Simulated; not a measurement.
# LiMnO₂: which moments are parallel?

LiMnO₂, monoclinic, space group C2/m (No. 12). Collinear spins, LDA+U. Red arrows stand for moments up, blue ones for moments down; the arrows' direction in space is only a way to draw them. Other atoms are drawn small. Thin lines mark a cell that repeats in the calculation.

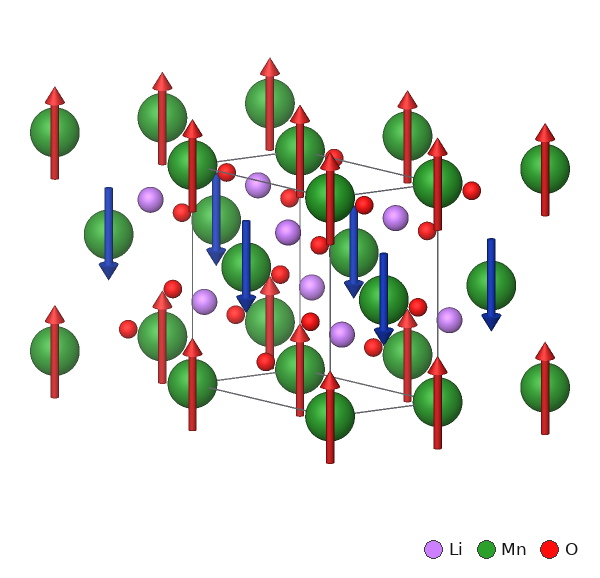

The Mn atoms carry 3.28 μB each, as the program attributes them to the atoms. Counted once each, as many moments point up as down, so the order is antiferromagnetic; the picture shows some atoms more than once. Seen from any one Mn atom, both Mn at 2.81 Å are parallel; all four Mn at 3.06 Å are antiparallel; of the 8 Mn at 5.02 Å, 4 are parallel and 4 antiparallel. One run doesn't tell whether another order has a lower energy.

The run (SCF, LDA+U, spin-polarised, LiMnO2, 8 atoms, k-mesh 9×9×9, cutoff 420 eV) took 41 s on 2 threads of Arm Neoverse V2, shared host.
